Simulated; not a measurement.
# ε₂ of CaO: LDA, PBEsol and PBE compared

Lime (CaO), cubic, space group Fm3̄m (No. 225), with a = 4.813 Å. The same cell was run with LDA, PBEsol and PBE on 12 × 12 × 12 k-points with the bands interpolated in between, for independent particles. The plot shows ε₂.

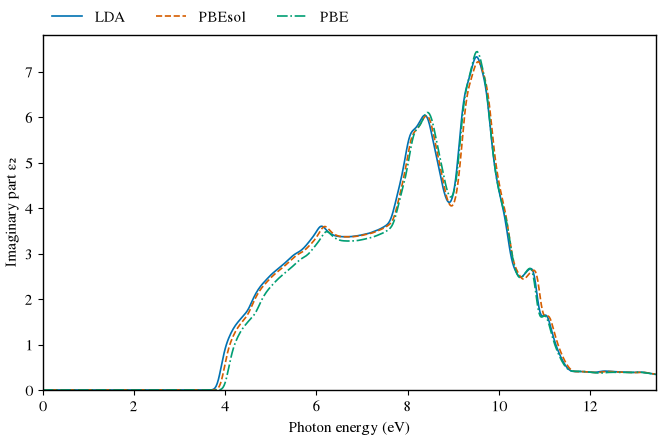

| functional | smallest vertical gap (eV) | ε∞ | one peak of ε₂ (eV) |
| --- | --- | --- | --- |
| LDA | 3.86 | 4.05 | 9.5 |
| PBEsol | 3.94 | 4.00 | 9.5 |
| PBE | 4.03 | 3.92 | 9.5 |

PBE opens the widest vertical gap, 4.03 eV, 0.17 eV more than LDA, and has the lowest ε∞. The attraction between electron and hole is left out; it would move strength to lower energies. Local fields are left out. With LDA the smallest gap of all, 3.49 eV, is indirect; the weak absorption that sets in there needs phonons and is missing here. All of these functionals as a rule give too small a gap.

Values given without a source come from calculations.

Measured cost of the runs behind these results (SCF, optical response and bands, CaO, 2 atoms, k-mesh 8×8×8, cutoff 420 eV, dense mesh 12×12×12), all on 4 threads of Intel Xeon at 2.60GHz (Ice Lake), shared host:

| level | wall time |
| --- | --- |
| PBEsol | 3 s |
| LDA | 3.1 s |
| PBE | 3.1 s |
